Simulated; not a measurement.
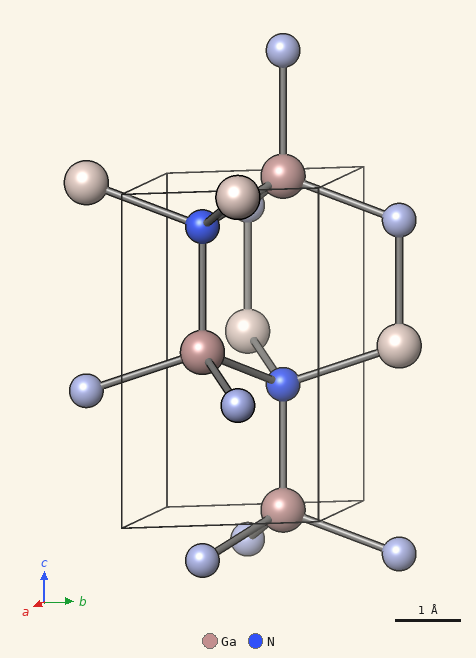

An orthographic ball-and-stick view of the structure, slightly off an axis. The lines enclose the conventional unit cell; boundary atoms appear with their images. Neighbours across the faces are drawn wherever a bond reaches them, in fainter colours.

GaN, space group P6_3mc (No. 186), a = 3.22 Å, b = 3.22 Å, c = 5.24 Å, α = 90.00°, β = 90.00°, γ = 120.00°.

Computed with DFT PBE, scalar-relativistic, plane waves, PAW. Settings: a 420 eV plane-wave basis, the zone sampled with 12×12×6 points, Gaussian smearing of 0.01 eV, no spin polarisation.

**Is the electronic structure metallic or gapped?**

A semiconductor at this level, with a gap of 1.71 eV.

**What pressure does the calculation give for this cell?**

The computed pressure is 0.0 GPa, close to zero.

The model was built from a structure listed in the Materials Project. Earlier steps of the study may have refined or changed the cell and positions. It went into a calculation with the program.

Time and hardware: the run behind this (4 atoms in its input) needed 4.8 s of wall time on 4 threads of Intel Xeon Platinum 8259CL (Skylake/Cascade Lake), with a peak memory of 0.48 GiB. The host was shared, so the time is rough. The program was a development build.
